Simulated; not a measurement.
**SiGe₂H (sextet): correlated methods under varied settings**

What do other methods and options give for SiGe₂H (sextet) at this geometry, and how long do they take?

Method: the settings change from run to run; program: unnamed code, Gaussian basis.

27 further runs of the same task are left out: 13 that didn't finish, 14 set aside as unsound or not needed. Runs told in other sessions of the task aren't counted.

**1. The system**

The geometry is a PBE0/def2-TZVP stationary point (not a proven minimum) of the parent state, kept for this charge and spin. No spin-orbit coupling is included. The filled d shell of Ge may be among the frozen orbitals whatever the setting's name suggests.

4 atoms, charge 0, spin multiplicity 6.

Atoms are counted from 1 here; the program's logs count them from 0.

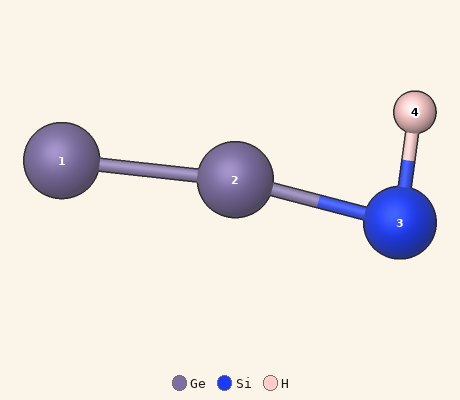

The structure; germanium purple, silicon blue, hydrogen pink; atoms are numbered from 1 in the order of the file.

**2. BCCD on UHF/6-31G**

The input, in.yaml:

```yaml
crystal:
  periodic: [false, false, false]
  atoms:
    - {symbol: Ge, position_ang: [-0.000015, -0.338275, 2.950562]}
    - {symbol: Ge, position_ang: [-0.000058, -0.237035, 0.556558]}
    - {symbol: Si, position_ang: [-0.000003, -0.479908, -1.765641]}
    - {symbol: H, position_ang: [0.000075, 1.055218, -1.741479]}
basis:
  gaussian: {orbitals: 6-31G}
magnetization: {spin_polarized: true, initial_magnetization: 5}
correlation: {method: bccd, electrons: outside_noble_gas, diis_vectors: 2}
output: {forces: true}
```

Started as:

```bash
> dft run in.yaml --threads 1 --pin off --events-out ev --progress --plain --max-ram 2393MiB
```

The log of the run:

```text
Functional definition: HF
  name "HF"
  cite "Fock, Z. Phys. 61, 126 (1930) doi:10.1007/BF01340294"
  parent pbe
  exchange = exact_x
  correlation = 0
676 factors; integrals over basis functions are off by at most 2.3e-4 eV
mean field evaluation 1: about -120800.5375 eV, gradient 6.3e0 eV
mean field evaluation 2: about -120800.6217 eV, gradient 6.4e0 eV
mean field evaluation 4: about -120801.4410 eV, gradient 1.6e0 eV
mean field evaluation 8: about -120801.5175 eV, gradient 2.0e-1 eV
mean field evaluation 16: about -120801.5236 eV, gradient 7.2e-2 eV
mean field evaluation 32: about -120800.5376 eV, gradient 6.3e0 eV
mean field evaluation 64: about -120801.3993 eV, gradient 9.2e-1 eV
mean field evaluation 96: about -120801.5349 eV, gradient 2.4e-1 eV
mean field evaluation 128: about -120801.2628 eV, gradient 3.1e-1 eV
mean field evaluation 160: about -120799.8741 eV, gradient 2.1e-1 eV
mean field evaluation 192: about -120800.1215 eV, gradient 5.6e-3 eV
mean field evaluation 224: about -120799.6613 eV, gradient 2.0e-3 eV
mean field evaluation 256: about -120798.7787 eV, gradient 3.6e-3 eV
mean field evaluation 288: about -120798.8103 eV, gradient 5.9e-1 eV
mean field evaluation 320: about -120798.8404 eV, gradient 1.1e-1 eV
mean field evaluation 352: about -120798.5473 eV, gradient 2.0e0 eV
mean field evaluation 384: about -120798.5476 eV, gradient 9.5e-3 eV
mean field evaluation 416: about -120801.2089 eV, gradient 5.4e-1 eV
mean field evaluation 448: about -120800.6483 eV, gradient 2.2e0 eV
mean field evaluation 480: about -120800.2673 eV, gradient 2.7e0 eV
mean field evaluation 512: about -120798.3153 eV, gradient 2.7e0 eV
mean field evaluation 544: about -120799.0103 eV, gradient 3.8e-3 eV
mean field -120801.53553259 eV, -4439.3745486011 hartree, gradient 1.9e-6 eV, S^2 8.778049; 16 other end points of the search recorded, 0 dependent functions left out
determinant -120801.53553259 eV, -4439.3745486011 hartree, with singles and doubles -120805.00829787 eV, -4439.5021703709 hartree
determinant -120801.27615566 eV, -4439.3650166746 hartree, with singles and doubles -120804.61052583 eV, -4439.4875525182 hartree
determinant -120800.12148926 eV, -4439.3225834670 hartree, with singles and doubles -120803.51970999 eV, -4439.4474657754 hartree
determinant -120799.88568382 eV, -4439.3139177769 hartree, with singles and doubles -120803.62410358 eV, -4439.4513021691 hartree
determinant -120799.66134385 eV, -4439.3056734351 hartree, with singles and doubles -120803.41289496 eV, -4439.4435403954 hartree
determinant -120799.01032438 eV, -4439.2817489108 hartree, with singles and doubles -120802.45138622 eV, -4439.4082056010 hartree
determinant -120798.86612398 eV, -4439.2764496439 hartree, with singles and doubles -120802.16163640 eV, -4439.3975574916 hartree
determinant -120798.84182416 eV, -4439.2755566421 hartree, with singles and doubles -120801.95672798 eV, -4439.3900272462 hartree
determinant -120798.77869760 eV, -4439.2732367837 hartree, with singles and doubles -120802.99244688 eV, -4439.4280892138 hartree
determinant -120798.54763846 eV, -4439.2647455170 hartree, with singles and doubles -120802.01947204 eV, -4439.3923330479 hartree
determinant -120801.53553259 eV, -4439.3745486011 hartree, with singles and doubles -120805.03048597 eV, -4439.5029857688 hartree
determinant -120801.27615566 eV, -4439.3650166746 hartree, with singles and doubles -120804.62830690 eV, -4439.4882059604 hartree
33 core orbitals not correlated: weight in the atoms' cores, before any rotation towards them, 0.999 or more for the frozen orbitals, at most 0.001 for the correlated occupied ones
reference -120801.53553259 eV, -4439.3745486011 hartree; 9, 4 occupied and 31, 36 virtual orbitals, 676 factors
second order -2.56743901 eV of doubles, -0.00000000 eV of singles
cycle   1  -3.49853078 eV  change   -3.6e-3 eV  update   3.2e-2
cycle   2  -3.49443025 eV  change    4.1e-3 eV  update   1.2e-2
cycle   3  -3.48620396 eV  change    8.2e-3 eV  update   9.3e-3
cycle   4  -3.48461034 eV  change    1.6e-3 eV  update   6.9e-3
cycle   5  -3.48639203 eV  change   -1.8e-3 eV  update   4.8e-3
cycle   6  -3.48705210 eV  change   -6.6e-4 eV  update   3.2e-3
cycle   7  -3.48685687 eV  change    2.0e-4 eV  update   2.0e-3
cycle   8  -3.48692298 eV  change   -6.6e-5 eV  update   1.3e-3
cycle   9  -3.48648656 eV  change    4.4e-4 eV  update   7.7e-4
cycle  10  -3.48636575 eV  change    1.2e-4 eV  update   5.7e-4
cycle  11  -3.48633473 eV  change    3.1e-5 eV  update   4.0e-4
cycle  12  -3.48639099 eV  change   -5.6e-5 eV  update   3.1e-4
cycle  13  -3.48641856 eV  change   -2.8e-5 eV  update   2.6e-4
cycle  14  -3.48647119 eV  change   -5.3e-5 eV  update   2.3e-4
cycle  15  -3.48650483 eV  change   -3.4e-5 eV  update   1.9e-4
cycle  16  -3.48654966 eV  change   -4.5e-5 eV  update   1.5e-4
cycle  17  -3.48657906 eV  change   -2.9e-5 eV  update   1.2e-4
cycle  18  -3.48660260 eV  change   -2.4e-5 eV  update   9.1e-5
cycle  19  -3.48662080 eV  change   -1.8e-5 eV  update   7.3e-5
cycle  20  -3.48663495 eV  change   -1.4e-5 eV  update   5.2e-5
cycle  21  -3.48663860 eV  change   -3.7e-6 eV  update   4.0e-5
cycle  22  -3.48664203 eV  change   -3.4e-6 eV  update   3.3e-5
cycle  23  -3.48663932 eV  change    2.7e-6 eV  update   2.7e-5
cycle  24  -3.48663652 eV  change    2.8e-6 eV  update   2.3e-5
cycle  25  -3.48663162 eV  change    4.9e-6 eV  update   1.6e-5
cycle  26  -3.48662883 eV  change    2.8e-6 eV  update   1.4e-5
cycle  27  -3.48662638 eV  change    2.4e-6 eV  update   1.2e-5
cycle  28  -3.48662169 eV  change    4.7e-6 eV  update   1.1e-5
cycle  29  -3.48661953 eV  change    2.2e-6 eV  update   7.8e-6
cycle  30  -3.48661778 eV  change    1.7e-6 eV  update   5.8e-6
cycle  31  -3.48661704 eV  change    7.4e-7 eV  update   4.3e-6
cycle  32  -3.48661695 eV  change    8.9e-8 eV  update   3.4e-6
cycle  33  -3.48661807 eV  change   -1.1e-6 eV  update   2.5e-6
cycle  34  -3.48661826 eV  change   -1.9e-7 eV  update   1.2e-6
cycle  35  -3.48661839 eV  change   -1.3e-7 eV  update   1.0e-6
cycle  36  -3.48661857 eV  change   -1.8e-7 eV  update   8.6e-7
cycle  37  -3.48661892 eV  change   -3.4e-7 eV  update   7.6e-7
cycle  38  -3.48661917 eV  change   -2.5e-7 eV  update   5.4e-7
cycle  39  -3.48661917 eV  change   6.8e-10 eV  update   3.8e-7
cycle  40  -3.48661917 eV  change   -4.2e-9 eV  update   2.9e-7
cycle  41  -3.48661924 eV  change   -6.7e-8 eV  update   2.2e-7
cycle  42  -3.48661933 eV  change   -9.6e-8 eV  update   1.8e-7
cycle  43  -3.48661926 eV  change    7.8e-8 eV  update   1.5e-7
cycle  44  -3.48661922 eV  change    3.5e-8 eV  update   1.2e-7
cycle  45  -3.48661924 eV  change   -1.6e-8 eV  update   9.4e-8
the calculation of the forces begins
mean field evaluation 576: about -120801.5355 eV, gradient 1.9e-6 eV
Total energy: -120805.02215183 eV, -4439.5026794947 hartree
Atom 0 at    -0.000015    -0.338275     2.950562 Å, force     0.000040    -0.498578     2.093080 eV/Å
Atom 1 at    -0.000058    -0.237035     0.556558 Å, force    -0.000112     0.678512    -0.088716 eV/Å
Atom 2 at    -0.000003    -0.479908    -1.765641 Å, force     0.000058    -0.590872    -1.326419 eV/Å
Atom 3 at     0.000075     1.055218    -1.741479 Å, force     0.000015     0.410938    -0.677945 eV/Å
Dipole moment:    -0.000002    -0.032218    -0.105246 e Å
```

Run time: 52 s. Hardware: 1 thread of Arm Neoverse V1, shared host.

From the report: ⟨S²⟩ of the determinant 8.778 (pure sextet: 8.75); correlation -3.4866 eV; largest double amplitude 0.15.

**3. NEVPT2(9,9)/STO-3G**

in.yaml, as its differences from that of step 2:

```diff
@@ -8,5 +8,6 @@
 basis:
-  gaussian: {orbitals: 6-31G}
-magnetization: {spin_polarized: true, initial_magnetization: 5}
-correlation: {method: bccd, electrons: outside_noble_gas, diis_vectors: 2}
+  gaussian: {orbitals: STO-3G}
+magnetization: {spin_polarized: false, initial_magnetization: 5}
+correlation: {method: sc_nevpt2, electrons: outside_noble_gas, active_space: {window: {electrons: 9, orbitals: 9}}}
+scf: {lower_state_search: full}
 output: {forces: true}
```

The command is unchanged.

The log of the run:

```text
Functional definition: HF
  name "HF"
  cite "Fock, Z. Phys. 61, 126 (1930) doi:10.1007/BF01340294"
  parent pbe
  exchange = exact_x
  correlation = 0
454 factors; integrals over basis functions are off by at most 2.0e-5 eV
mean field evaluation 1: about -119441.4771 eV, gradient 8.1e0 eV
mean field evaluation 2: about -119441.4986 eV, gradient 8.1e0 eV
mean field evaluation 4: about -119442.2868 eV, gradient 1.5e0 eV
mean field evaluation 8: about -119442.6003 eV, gradient 9.1e-1 eV
mean field evaluation 16: about -119442.8033 eV, gradient 4.1e-6 eV
mean field evaluation 32: about -119442.3226 eV, gradient 1.2e0 eV
mean field evaluation 64: about -119442.7977 eV, gradient 4.9e-1 eV
mean field evaluation 96: about -119400.2956 eV, gradient 9.3e1 eV
mean field evaluation 128: about -119397.2775 eV, gradient 1.1e2 eV
mean field evaluation 160: about -119396.4800 eV, gradient 8.2e1 eV
mean field evaluation 192: about -119441.7631 eV, gradient 2.9e0 eV
mean field evaluation 224: about -119402.8607 eV, gradient 6.6e1 eV
mean field evaluation 256: about -119442.8033 eV, gradient 1.7e-5 eV
mean field -119442.80329181 eV, -4389.4420597342 hartree, gradient 4.1e-6 eV, S^2 8.750000; 11 other end points of the search recorded, 0 dependent functions left out
reference -119442.80329181 eV, -4389.4420597342 hartree; 42, 37 occupied and 4, 9 virtual orbitals, 454 factors
state -119443.99050102 eV, -4389.4856888678 hartree
state -119443.99050102 eV, -4389.4856888678 hartree; corrected -119444.79631807 eV, -4389.5153020981 hartree
the calculation of the forces begins
Total energy: -119444.79631807 eV, -4389.5153020981 hartree
Atom 0 at    -0.000015    -0.338275     2.950562 Å, force    -0.000009    -0.281219    -0.270816 eV/Å
Atom 1 at    -0.000058    -0.237035     0.556558 Å, force    -0.000007     0.078591     0.060938 eV/Å
Atom 2 at    -0.000003    -0.479908    -1.765641 Å, force     0.000077     1.430604     0.958936 eV/Å
Atom 3 at     0.000075     1.055218    -1.741479 Å, force    -0.000061    -1.227976    -0.749058 eV/Å
Dipole moment:    -0.000004    -0.108964    -0.095302 e Å
```

Wall time 16 s (1 thread of Arm Neoverse V1, shared host).

From the report: 1,296 determinants; active occupations 1.97, 1.89, 1.05, 1.00, 1.00, 0.99, 0.94, 0.10, 0.05.

(Continued in part 2 of 2.)
